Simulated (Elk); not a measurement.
# Reflection and absorption of CsBr

CsBr in the cubic space group Pm3̄m, a = 4.286 Å. The response was computed with PBEsol and spin–orbit coupling in Elk, from independent transitions between the bands, on a mesh of 11 × 11 × 11 k-points, with Lorentzian lines of 0.20 eV full width, widened afterwards by a Gaussian of 0.40 eV to dampen the ripples of the k-mesh. The curves follow from the dielectric function.

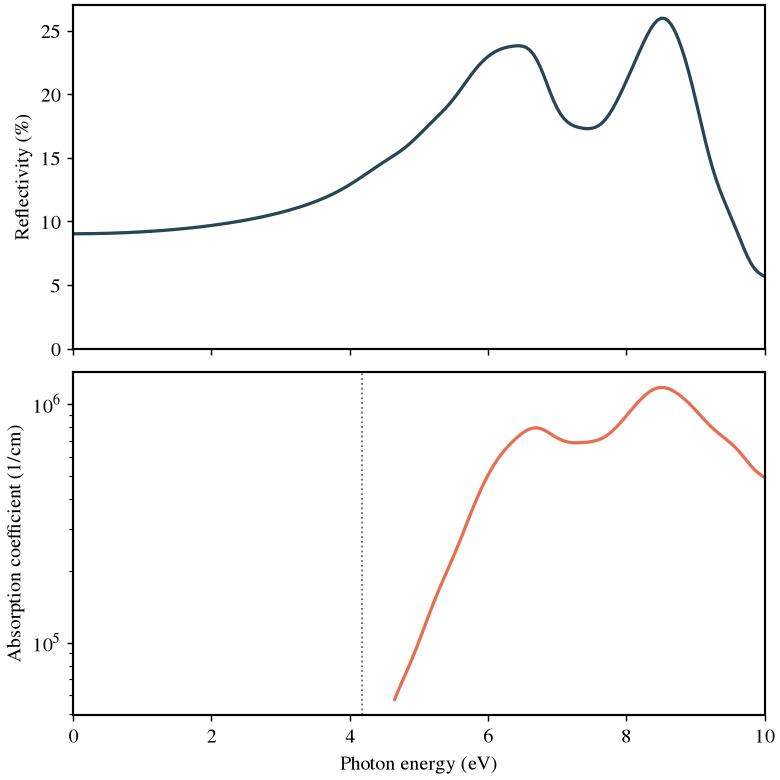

At normal incidence a surface in air reflects 9.7 % of light of 2.0 eV. In the range shown reflectivity peaks at 8.5 eV with 26 %. The dotted line marks the smallest vertical gap on the mesh, 4.17 eV. The absorption curve is drawn from 4.6 eV on, since nearer the gap the width of the lines shapes it. At 5.5 eV the coefficient is 230000 per cm, so the intensity falls to 1/e within 43.6 nm.

Weak waves in the curves can still stem from the k-mesh. The attraction between electron and hole is left out; with a gap this wide it binds excitons that shape the first part of a measured spectrum. Local fields are left out too. Since PBEsol tends to underestimate gaps, a measured spectrum probably starts at higher energy, and what the run absorbs below the true gap is an error of the functional.

Wall times in the study that this comes from, which may hold more runs than are used here (Elk, PBEsol, LAPW, spin-orbit, CsBr, 2 atoms, k-mesh 11×11×11), all on 4 threads of Intel Xeon at 2.50GHz (Skylake/Cascade Lake), shared host:

| run | wall time |
| --- | --- |
| SCF | 12 min |
| independent-particle spectrum | 27 s |

Each time is that of one step. Some steps read the files of earlier runs, which need not all be listed here.
